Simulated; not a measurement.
# SiHC: a trial structure relaxed, part 3 of 3

Aim: relax a trial structure of SiHC and see where it ends.

DFT PBE, scalar-relativistic, plane waves, PAW. Earlier steps stand in the parts before.

**5. Spin check on a coarse mesh**

Input file input.yaml:

```yaml
crystal:
  lattice:
    - [2.9227246741, 0.0, 0.0]
    - [-1.4613623371, 2.531153816, 0.0]
    - [0.0, 0.0, 2.8117372857]
  atoms:
    - { symbol: Si, position: [0.6666666667, 0.3333333333, 0.5] }
    - { symbol: H, position: [0.3333333333, 0.6666666667, 0.0] }
    - { symbol: C, position: [0.0, 0.0, 0.0], spin: 1.0 }
basis:
  ecutwfc: 420
kpoints:
  mp_grid: { grid: [6, 6, 6] }
hamiltonian:
  xc: pbe
scf:
  occupations: { method: gaussian, width: 0.1 }
  lower_state_search: "off"
output:
  forces: true
  stress: true
  eigenvalues: true
  populations: true
magnetization:
  spin_polarized: true
```

Launch:

```console
$ dft run input.yaml --threads 1 --pin off --max-ram 2560MiB --backend cpu --events-out ev --progress --plain --runs-dir out
```

Output, shortened:

```text
[...]
SCF converged after 16 iterations
Magnetization: -0.0000 μB (4.5000 up, 4.5000 down)
Absolute magnetization: 0.0000 μB (∫|ρ↑−ρ↓|, with the PAW one-centre terms)
Spin contamination: 0.0000 ħ² per cell (⟨S²⟩ above its minimum at these occupations)
Per-site moments (μB) at R_I (Å): [(-8.695177187776575e-7, 0.9059899763106), (3.9577872164669667e-7, 0.6960672994052518), (-4.851642307909137e-7, 0.6960672994052518)]
[...]
        0.000000       0.000000      -0.043582
  P = ⅓ Tr σ = 0.0092 GPa (0.092 kbar)
--- Band table (eV; the first three rows and the last of 56) ---
  k-point 0 ↑: bands = ["-5.9065", "9.4492", "11.1356", "11.1356", "12.6815", "14.4239", "17.5260", "17.5260", "18.5300"]
[...]
--- Löwdin populations: 3 sites ---
  site symbol       q [e]    m [muB]
     0     Si      3.2372    -0.0000
     1      H      0.7713     0.0000
     2      C      4.8379    -0.0000
  spilling = 0.017061 (of n_electrons = 9.000000)
```

Wall time 2.9 s (1 thread of Intel Xeon at 2.70GHz, shared host); peak memory 0.29 GiB.

By site:

```
atom  Löwdin electrons
 Si1              3.24
  H2              0.77
  C3              4.84
```

The Löwdin counts miss 0.15 of the 9 electrons, which the atomic orbitals do not span, so they are no charges.

The same cell is solved with trial moments on C. The largest site moment that stays is 0.00 μB and the cell's total 0.00 μB. The workflow keeps spin only above 0.25 μB on a site, so the next run goes without spin.

**6. Final relaxation**

The end of the coarse run is made exact in the group found at a tolerance of 0.06 Å and reduced to its primitive cell.

Input file input.yaml:

```yaml
crystal:
  lattice:
    - [2.9227246741, 0.0, 0.0]
    - [-1.4613623371, 2.531153816, 0.0]
    - [0.0, 0.0, 2.8117372857]
  atoms:
    - { symbol: Si, position: [0.6666666667, 0.3333333333, 0.5] }
    - { symbol: H, position: [0.3333333333, 0.6666666667, 0.0] }
    - { symbol: C, position: [0.0, 0.0, 0.0] }
basis:
  ecutwfc: 420
kpoints:
  mp_grid: { grid: [18, 18, 16] }
hamiltonian:
  xc: pbe
scf:
  occupations: { method: gaussian, width: 0.1 }
output:
  forces: true
  stress: true
  eigenvalues: true
  write_density: true
  write_potential: true
  elf: true
  volumetric_format: npy
relax:
  adjacent_minimum: "off"
  f_tol: 0.01
  max_steps: 80
  cell: { stress_tol: 0.05 }
```

Launch:

```console
$ dft run input.yaml --threads 1 --pin off --max-ram 2560MiB --backend cpu --events-out ev --progress --plain --runs-dir out
```

Output:

```text
Warning: RAYON_NUM_THREADS=1 ignored (pool sized by the plan → 1); use --threads N
[... 10 set-up lines as earlier in the session ...]
Crystal: 3 atoms, lattice volume = 20.801 Å³
Basis set: ecut = 420 eV, 405 PW (Γ), exchange–correlation on 40×40×40 points (8 copies of the dense FFT grid, shifted against one another)
Bands: 9, of which v1, the nominal top of the filled ones, is band 5 counted from 1 (4 counted from 0)
[... 1 set-up line as earlier in the session ...]
Space group: P-6m2 (ITA 187), of the structure as read, at distance tolerance 2.8e-5 Å
k-points: 333 of 5184 (time reversal used)
[... 10 set-up lines as earlier in the session ...]
SCF iter   1: F=—  HF=-898.391170 eV  |F-HF|=—  |Δ(HF+E_count)|=         —  Δρ=9.68e-3  dr2=1.23e-2  ethr=1.77e-3  ⟨swp⟩=5.2  Hψ=20968  notcnv=0
preconditioner: auto → none  [metal: Δε(μ)=0.027 eV  Ē_g=12.940 eV  σ=0.100 eV  W_gap=0.15  n_scr=2 (ndim 8)  ℏωp=24.4 eV  f_vac=0.000  D(μ)=0.44/eV (n_scr^D=0)  sad-step TF]
SCF iter   2: F=—  HF=-898.390361 eV  |F-HF|=—  |Δ(HF+E_count)|=   8.09e-4  Δρ=6.07e-3  dr2=5.27e-3  ethr=1.36e-4  ⟨swp⟩=1.0  Hψ=5661  notcnv=0
SCF iter   3: F=—  HF=-898.389317 eV  |F-HF|=—  |Δ(HF+E_count)|=   1.04e-3  Δρ=5.08e-4  dr2=3.27e-5  ethr=5.86e-5  ⟨swp⟩=2.1  Hψ=4240  notcnv=0
SCF iter   4: F=—  HF=-898.389335 eV  |F-HF|=—  |Δ(HF+E_count)|=   1.75e-5  Δρ=7.90e-5  dr2=1.80e-6  ethr=3.63e-7  ⟨swp⟩=2.2  Hψ=4238  notcnv=0
iter 5 did not close the SCF: its close was put off for the readings that it lacked (scf_convergence_deferred on its scf_iter line)
SCF iter   5: F=-898.389334 eV  HF=-898.389334 eV  |F-HF|=2.16e-8  |Δ(HF+E_count)|=   5.60e-7  Δρ=1.30e-5  dr2=3.87e-8  ethr=2.00e-8  ⟨swp⟩=2.1  Hψ=4083  notcnv=0
SCF iter   6: F=-898.389334 eV  HF=-898.389334 eV  |F-HF|=1.51e-11  |Δ(HF+E_count)|=   5.96e-9  Δρ=1.26e-6  dr2=2.00e-10  ethr=4.30e-10  ⟨swp⟩=6.5  Hψ=16877  notcnv=0
SCF 1 converged in 6 iterations: F = -898.389334 eV  dr2 = 2.00e-10
relax step   1: F+E_penalty+E_count = -898.38933418 eV  Δ(F+E_penalty+E_count) = +0.000e0 eV  max|allowed force component| = 3.701e-17 eV/Å  Δτ_max = 0.0000 Å  P = -0.079 GPa  Ω = 20.801 Å³  (6 SCF iters, dr2 threshold 1.00e-7 eV, accepted)
Crystal: 3 atoms, lattice volume = 20.701 Å³
[... 2 set-up lines as earlier in the session ...]
iter 1 solved again at ethr=3.76e-5 eV; its pass at ethr=3.10e-3 eV (dr2=3.38e-3 eV) is discarded
SCF iter   1: F=—  HF=-898.398930 eV  |F-HF|=—  |Δ(HF+E_count)|=         —  Δρ=5.92e-3  dr2=3.09e-3  ethr=3.76e-5  ⟨swp⟩=1.0  Hψ=25465  notcnv=0
preconditioner: auto → none  [metal: Δε(μ)=0.018 eV  Ē_g=13.016 eV  σ=0.100 eV  W_gap=0.10  n_scr=2 (ndim 8)  ℏωp=24.5 eV  f_vac=0.000  D(μ)=0.62/eV (n_scr^D=2)]
SCF iter   2: F=—  HF=-898.398370 eV  |F-HF|=—  |Δ(HF+E_count)|=   5.60e-4  Δρ=2.76e-3  dr2=5.67e-4  ethr=3.43e-5  ⟨swp⟩=1.0  Hψ=2997  notcnv=0
SCF iter   3: F=—  HF=-898.398279 eV  |F-HF|=—  |Δ(HF+E_count)|=   9.12e-5  Δρ=1.75e-4  dr2=2.15e-6  ethr=6.30e-6  ⟨swp⟩=1.0  Hψ=2997  notcnv=0
SCF iter   4: F=—  HF=-898.398302 eV  |F-HF|=—  |Δ(HF+E_count)|=   2.29e-5  Δρ=1.76e-5  dr2=4.57e-8  ethr=2.39e-8  ⟨swp⟩=2.7  Hψ=4469  notcnv=0
iter 5 did not close the SCF: its close was put off for the readings that it lacked (scf_convergence_deferred on its scf_iter line)
SCF iter   5: F=-898.398302 eV  HF=-898.398302 eV  |F-HF|=1.27e-11  |Δ(HF+E_count)|=   5.20e-9  Δρ=4.56e-6  dr2=2.10e-9  ethr=5.08e-10  ⟨swp⟩=2.1  Hψ=4377  notcnv=0
SCF iter   6: F=-898.398302 eV  HF=-898.398302 eV  |F-HF|=7.96e-13  |Δ(HF+E_count)|=  1.95e-10  Δρ=2.91e-7  dr2=1.03e-11  ethr=2.33e-11  ⟨swp⟩=4.4  Hψ=12299  notcnv=0
SCF 2 converged in 6 iterations: F = -898.398302 eV  dr2 = 1.03e-11
relax step   2: F+E_penalty+E_count = -898.39830192 eV  Δ(F+E_penalty+E_count) = -8.968e-3 eV  max|allowed force component| = 1.216e-16 eV/Å  Δτ_max = 0.0000 Å  P = +0.536 GPa  Ω = 20.701 Å³  energy of the carried Pulay correction = +2.998e-4 eV  (6 SCF iters, dr2 threshold 3.00e-7 eV, accepted)
Crystal: 3 atoms, lattice volume = 20.754 Å³
iter 1 solved again at ethr=3.59e-6 eV; its pass at ethr=3.10e-3 eV (dr2=3.23e-4 eV) is discarded
SCF iter   1: F=—  HF=-898.404521 eV  |F-HF|=—  |Δ(HF+E_count)|=         —  Δρ=1.90e-3  dr2=3.55e-4  ethr=3.59e-6  ⟨swp⟩=2.2  Hψ=24139  notcnv=0
preconditioner: auto → none  [metal: Δε(μ)=0.044 eV  Ē_g=12.987 eV  σ=0.100 eV  W_gap=0.25  n_scr=2 (ndim 8)  ℏωp=24.5 eV  f_vac=0.000  D(μ)=0.63/eV (n_scr^D=2)]
SCF iter   2: F=—  HF=-898.404455 eV  |F-HF|=—  |Δ(HF+E_count)|=   6.57e-5  Δρ=8.80e-4  dr2=6.19e-5  ethr=3.59e-6  ⟨swp⟩=1.0  Hψ=2997  notcnv=0
SCF iter   3: F=—  HF=-898.404464 eV  |F-HF|=—  |Δ(HF+E_count)|=   8.19e-6  Δρ=6.85e-5  dr2=3.41e-7  ethr=6.88e-7  ⟨swp⟩=1.0  Hψ=2997  notcnv=0
iter 4 did not close the SCF: its close was put off for the readings that it lacked (scf_convergence_deferred on its scf_iter line)
SCF iter   4: F=-898.404463 eV  HF=-898.404463 eV  |F-HF|=3.01e-9  |Δ(HF+E_count)|=   4.54e-8  Δρ=8.64e-6  dr2=9.39e-9  ethr=3.78e-9  ⟨swp⟩=2.5  Hψ=4482  notcnv=0
iter 5 did not close the SCF: its close was put off for the readings that it lacked (scf_convergence_deferred on its scf_iter line)
SCF iter   5: F=-898.404463 eV  HF=-898.404463 eV  |F-HF|=5.07e-11  |Δ(HF+E_count)|=  8.44e-10  Δρ=1.89e-6  dr2=3.84e-10  ethr=1.04e-10  ⟨swp⟩=2.0  Hψ=4161  notcnv=0
SCF iter   6: F=-898.404463 eV  HF=-898.404463 eV  |F-HF|=4.55e-13  |Δ(HF+E_count)|=  2.39e-11  Δρ=1.25e-7  dr2=2.45e-12  ethr=4.27e-12  ⟨swp⟩=3.7  Hψ=11957  notcnv=0
SCF 3 converged in 6 iterations: F = -898.404463 eV  dr2 = 2.45e-12
relax step   3: F+E_penalty+E_count = -898.40446347 eV  Δ(F+E_penalty+E_count) = -6.162e-3 eV  max|allowed force component| = 2.214e-16 eV/Å  Δτ_max = 0.0000 Å  P = +0.130 GPa  Ω = 20.754 Å³  energy of the carried Pulay correction = +1.619e-4 eV  (6 SCF iters, dr2 threshold 3.00e-7 eV, accepted)
[... 13 lines left out ...]
relax step   4: F+E_penalty+E_count = -898.40484174 eV  Δ(F+E_penalty+E_count) = -3.783e-4 eV  max|allowed force component| = 1.965e-16 eV/Å  Δτ_max = 0.0000 Å  P = -0.026 GPa  Ω = 20.773 Å³  energy of the carried Pulay correction = +1.097e-4 eV  (6 SCF iters, dr2 threshold 3.00e-7 eV, accepted)
[... 13 lines left out ...]
relax step   5: F+E_penalty+E_count = -898.40488175 eV  Δ(F+E_penalty+E_count) = -4.001e-5 eV  max|allowed force component| = 9.812e-17 eV/Å  Δτ_max = 0.0000 Å  P = +0.006 GPa  Ω = 20.770 Å³  energy of the carried Pulay correction = +1.191e-4 eV  (6 SCF iters, dr2 threshold 2.41e-7 eV, accepted)
[... 11 lines left out ...]
relax step   6: F+E_penalty+E_count = -898.40486855 eV  Δ(F+E_penalty+E_count) = +1.320e-5 eV  max|allowed force component| = 1.102e-16 eV/Å  Δτ_max = 0.0000 Å  P = +0.004 GPa  Ω = 20.770 Å³  stress off target by 9.49e-2 GPa  SCF on the basis re-selected at this cell (its energy is not comparable with the rows above)  (6 SCF iters)
[... 15 lines left out ...]
relax step   7: F+E_penalty+E_count = -898.40487254 eV  Δ(F+E_penalty+E_count) = -3.992e-6 eV  max|allowed force component| = 1.971e-16 eV/Å  Δτ_max = 0.0000 Å  P = +0.008 GPa  Ω = 20.770 Å³  energy of the carried Pulay correction = +1.654e-6 eV  (7 SCF iters, accepted)
iter 1 solved again at ethr=1.25e-8 eV; its pass at ethr=3.10e-3 eV (dr2=1.12e-6 eV) is discarded
SCF iter   1: F=—  HF=-898.404851 eV  |F-HF|=—  |Δ(HF+E_count)|=         —  Δρ=1.91e-6  dr2=4.25e-10  ethr=1.25e-8  ⟨swp⟩=3.0  Hψ=30254  notcnv=0
SCF iter   2: F=—  HF=-898.404869 eV  |F-HF|=—  |Δ(HF+E_count)|=   1.78e-5  Δρ=9.87e-7  dr2=1.31e-10  ethr=4.72e-12  ⟨swp⟩=2.4  Hψ=4837  notcnv=0
SCF iter   3: F=—  HF=-898.404869 eV  |F-HF|=—  |Δ(HF+E_count)|=  9.55e-12  Δρ=6.74e-7  dr2=5.01e-11  ethr=1.45e-12  ⟨swp⟩=1.0  Hψ=2997  notcnv=0
iter 4 did not close the SCF: its close was put off for the readings that it lacked (scf_convergence_deferred on its scf_iter line)
SCF iter   4: F=-898.404869 eV  HF=-898.404869 eV  |F-HF|=2.96e-12  |Δ(HF+E_count)|=  2.69e-11  Δρ=1.56e-7  dr2=5.14e-12  ethr=1.00e-12  ⟨swp⟩=2.2  Hψ=4445  notcnv=0
iter 5 did not close the SCF: its close was put off for the readings that it lacked (scf_convergence_deferred on its scf_iter line)
SCF iter   5: F=-898.404869 eV  HF=-898.404869 eV  |F-HF|=4.55e-13  |Δ(HF+E_count)|=  9.09e-13  Δρ=8.25e-8  dr2=1.31e-12  ethr=1.00e-12  ⟨swp⟩=1.0  Hψ=2997  notcnv=0
iter 6 did not close the SCF: its close was put off for the readings that it lacked (scf_convergence_deferred on its scf_iter line)
SCF iter   6: F=-898.404869 eV  HF=-898.404869 eV  |F-HF|=1.14e-13  |Δ(HF+E_count)|=    0.00e0  Δρ=3.83e-8  dr2=2.72e-13  ethr=1.00e-12  ⟨swp⟩=1.0  Hψ=2997  notcnv=0
iter 7 did not close the SCF: its close was put off for the readings that it lacked (scf_convergence_deferred on its scf_iter line)
SCF iter   7: F=-898.404869 eV  HF=-898.404869 eV  |F-HF|=2.27e-13  |Δ(HF+E_count)|=  2.27e-13  Δρ=1.65e-8  dr2=4.95e-14  ethr=1.00e-12  ⟨swp⟩=1.0  Hψ=2997  notcnv=0
SCF iter   8: F=-898.404869 eV  HF=-898.404869 eV  |F-HF|=5.68e-13  |Δ(HF+E_count)|=  1.14e-13  Δρ=4.02e-9  dr2=2.91e-15  ethr=1.00e-12  ⟨swp⟩=2.1  Hψ=8872  notcnv=0
SCF 8 converged in 8 iterations: F = -898.404869 eV  dr2 = 2.91e-15
relax step   8: F+E_penalty+E_count = -898.40486926 eV  Δ(F+E_penalty+E_count) = +3.285e-6 eV  max|allowed force component| = 1.848e-16 eV/Å  Δτ_max = 0.0000 Å  P = +0.008 GPa  Ω = 20.770 Å³  stress off target by 1.21e-2 GPa  SCF on the basis re-selected at this cell (its energy is not comparable with the rows above)  (8 SCF iters)
basis re-selected at this cell: Δ(F+E_penalty+E_count) = +3.285e-6 eV, ΔP = -0.000 GPa vs the last step (what re-selecting the basis moved, of the pressure what is left beyond the Pulay correction that the steps carried, after the strain that the cell walked since its last selection, with what the two solves' SCF thresholds leave and, on support functions, any second-order correction that the steps lacked; it is no measure of the basis error at this ecutwfc). This SCF's stress stands 1.21e-2 GPa from its target on what of the cell is left free (relax.cell.stress_tol is 5.00e-2 GPa) and its largest allowed force component is 1.85e-16 eV/Å (relax.f_tol is 1.00e-2 eV/Å): within both
SCF converged after 8 iterations
Free energy (F): -898.404869 eV
Harris-Foulkes:  -898.404869 eV  (|F-HF|=5.68e-13)
Internal energy: -898.401772 eV  (E = F + TS)
E sigma→0 (E₀):  -898.403321 eV
Entropy (-TS):   -0.003097 eV (-1.032 meV/atom)
Fermi energy:    12.445253 eV
--- Per-component energies (eV) ---
  E_band       = 46.022340
  E_kinetic    = 144.065331
  E_local      = -60.377480  (includes V_loc(G=0)·N_el)
  E_nonlocal   = 52.358327
  E_hartree    = 19.178783
  E_xc         = -113.876597
  E_vxc        = -120.346201  (∫ρ·V_xc dr)
  E_paw        = -610.931746  (= ΣΔE_a)
  E_vpaw       = -8.034422  (= ΣTr[D̂ρ^β])
  E_aug_tail   = -0.000781  (compensation charges beyond the density's cutoff)
  E_ewald      = -328.817610
  E_smearing   = -0.003097  (= −TS)
  E_closure    = 0.000000  (closes the sum)
  Σ components = -898.404869   (vs F -898.404869, Δ=0.00e0)
--- Forces (eV/Å), atoms counted from 1 ---
  atom   1  Si     0.00000000    -0.00000000     0.00000000
  atom   2  H      0.00000000    -0.00000000     0.00000000
  atom   3  C     -0.00000000    -0.00000000     0.00000000
  max |Σ_I F_I| component: 5.56e-16 eV/Å
--- Stress (GPa, compression-positive) ---
        0.005577      -0.000000       0.000000
       -0.000000       0.005577       0.000000
        0.000000       0.000000       0.012082
  P = ⅓ Tr σ = 0.0077 GPa (0.077 kbar)
--- Band table (eV; the first three rows and the last of 333) ---
  k-point 0: bands = ["-5.9142", "9.0010", "11.3937", "11.3937", "12.0451", "14.8211", "17.9324", "17.9324", "19.0460"]
  k-point 1: bands = ["-5.8526", "8.1870", "11.4334", "11.4334", "12.8720", "14.8689", "17.9899", "17.9899", "19.1294"]
  k-point 2: bands = ["-5.6686", "6.7209", "11.5494", "11.5494", "14.3003", "15.0503", "18.1609", "18.1609", "19.3851"]
  k-point 332: bands = ["2.4927", "3.7102", "5.1862", "5.2580", "8.5047", "9.0411", "19.8435", "21.8702", "23.5404"]
--- Relaxed structure (6 steps of the walk, 6 accepted, 2 SCFs on fresh bases) ---
  F+E_penalty+E_count = -898.40486926 eV   max|allowed force component| = 1.848e-16 eV/Å   (the final SCF, on the basis selected at the relaxed cell)
  cell:  # Å, volume = 20.7695 Å³
    - [2.8940626484529233, 2.858445709766474e-11, 0.0]
    - [-1.4470313242512165, 2.5063317736896127, 0.0]
    - [0.0, 0.0, 2.8633844603748075]
  atoms:
    - { symbol: Si, position: [0.6666666666666666, 0.3333333333333333, 0.5] }
    - { symbol: H, position: [0.33333333333333337, 0.6666666666666666, 0.0] }
    - { symbol: C, position: [-3.0294965293585116e-34, -2.324942049703123e-34, 0.0] }
```

Run time: 96 s. Hardware: 1 thread of Intel Xeon at 2.70GHz, shared host; peak memory 0.43 GiB.

Step by step:

| step | E - E(step 1) (eV/cell) | largest force component (eV/Å) | pressure (GPa) | volume (Å³) |
| --- | --- | --- | --- | --- |
| 1 | 0.0000 | 0.0000 | -0.08 | 20.80 |
| 2 | -0.0090 | 0.0000 | 0.54 | 20.70 |
| 3 | -0.0151 | 0.0000 | 0.13 | 20.75 |
| 4 | -0.0155 | 0.0000 | -0.03 | 20.77 |
| 5 | -0.0155 | 0.0000 | 0.01 | 20.77 |
| 6 | -0.0155 | 0.0000 | 0.00 | 20.77 |
| 7 | -0.0155 | 0.0000 | 0.01 | 20.77 |
| 8 | -0.0155 | 0.0000 | 0.01 | 20.77 |

Step 1 is the start. Steps 6, 8 each repeat the geometry before them on a plane-wave basis chosen anew, so the energy can jump there without any move.

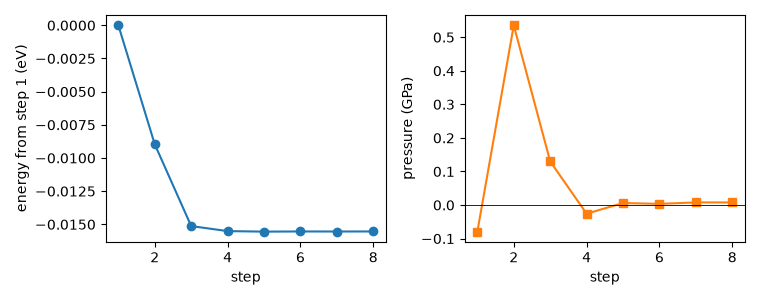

Energy and pressure along the relaxation.

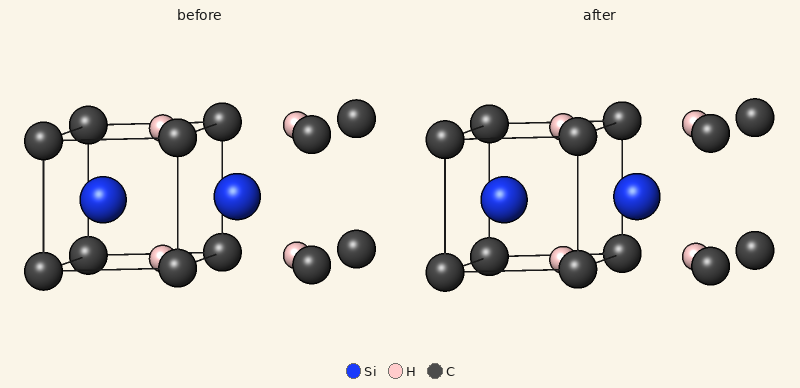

Before and after, at one scale. The change is too small to see at this scale.

|  | before | after | change |
| --- | --- | --- | --- |
| a (Å) | 2.923 | 2.894 | -1.0 % |
| b (Å) | 2.923 | 2.894 | -1.0 % |
| c (Å) | 2.812 | 2.863 | +1.8 % |
| volume (Å³/atom) | 6.93 | 6.92 | -0.2 % |
| shortest distance (Å) | 1.687 | 1.671 | -1.0 % |
| space group (0.01 Å) | P-6m2 | P-6m2 | same |

Forces and stress were held to the start's 12 operations: a distortion of lower symmetry was not tested.

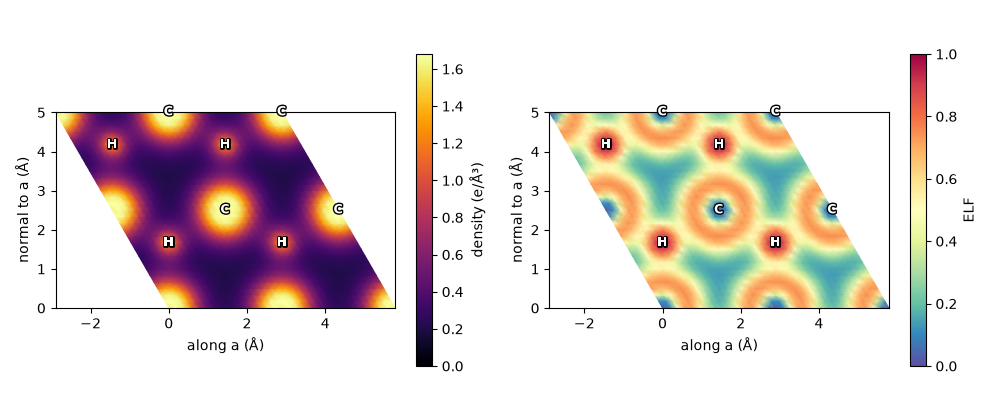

Density (left) and ELF (right) in a lattice plane of the grid's cell (edges 2.89 and 2.89 Å, at 0.000 of the third edge), which holds H and C. Only atoms in the plane are labelled. Both are smooth fields of the valence electrons: close to the nuclei they are not physical.

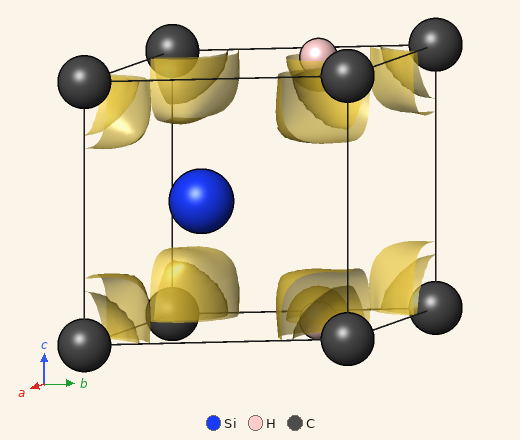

Surface of ELF = 0.73, drawn in one cell.

The highest ELF values outside the cores: 0.93 at H; 0.79 on the C–Si line, 0.8 Å from C; 0.71 on the Si–C line, 0.9 Å from Si.

**7. Variant: dispersion d4**

Changes to input.yaml since step 6:

```diff
@@ -15,2 +15,3 @@
   xc: pbe
+  dispersion: d4
 scf:
@@ -19,8 +20,4 @@
   forces: true
+  eigenvalues: true
   stress: true
-  eigenvalues: true
-  write_density: true
-  write_potential: true
-  elf: true
-  volumetric_format: npy
 relax:
```

Launch:

```console
$ dft run input.yaml --threads 1 --pin off --max-ram 2560MiB --backend cpu --events-out ev --progress --plain --runs-dir out
```

Output, shortened:

```text
Warning: RAYON_NUM_THREADS=1 ignored (pool sized by the plan → 1); use --threads N
[...]
[... 5 set-up lines as earlier in the session ...]
[...]
Crystal: 3 atoms, lattice volume = 20.801 Å³
[...]
  F+E_penalty+E_count = -899.25940838 eV   max|allowed force component| = 4.896e-17 eV/Å   (the final SCF, on the basis selected at the relaxed cell)
  cell:  # Å, volume = 20.1823 Å³
    - [2.8685131741366456, 2.8332103704837036e-11, 0.0]
    - [-1.434256587092859, 2.4842052798785046, 0.0]
    - [0.0, 0.0, 2.832211404403798]
  atoms:
    - { symbol: Si, position: [0.6666666666666665, 0.33333333333333337, 0.5000000000000001] }
    - { symbol: H, position: [0.33333333333333326, 0.6666666666666667, 0.0] }
    - { symbol: C, position: [3.7785444345260716e-34, -1.5217802507804818e-34, 0.0] }
```

It took 98 s on 1 thread of Intel Xeon at 2.70GHz, shared host; peak memory 0.43 GiB.

```
    run     ending                                     energy change  pressure (GPa)  gap (eV)  force (eV/Å)  cycles  time
 step 6  converged                                                 0             0.0      0.00          0.00       -  96 s
variant  converged  -284.8 meV/atom (offset of the dispersion model)             0.0      0.00          0.00       -  98 s
```

Changing the dispersion term moves the energy by -284.8 meV/atom, and the final volume goes from 20.77 to 20.18 Å³. The dispersion term adds attraction between atoms.

**8. Outcome**

The summary covers parts 1 to 3. Changes of volume or cell count from the first structure of part 1.

```
                                                              quantity                                                                       value
                                symmetry at the end (tolerance 0.05 Å)                                                 space group P-6m2 (No. 187)
                                                     conventional cell  a = 2.894 Å, b = 2.894 Å, c = 2.863 Å, α = 90.00°, β = 90.00°, γ = 120.00°
                                                                volume                                                                6.92 Å³/atom
energy over the elements (uncorrected; H, N, O, F and Cl as molecules)                                                               +1.41 eV/atom
                                                       gap on the mesh                                                                none (metal)
```

What this shows: The space group P-6m2 (No. 187) is kept, and the volume per atom shrinks by 38.7 % from the first guess. The formation energy is positive, so the separate elements lie lower. No finished test with a distortion of lower symmetry is shown, so the end may be a saddle point. Other magnetic orders were not searched.
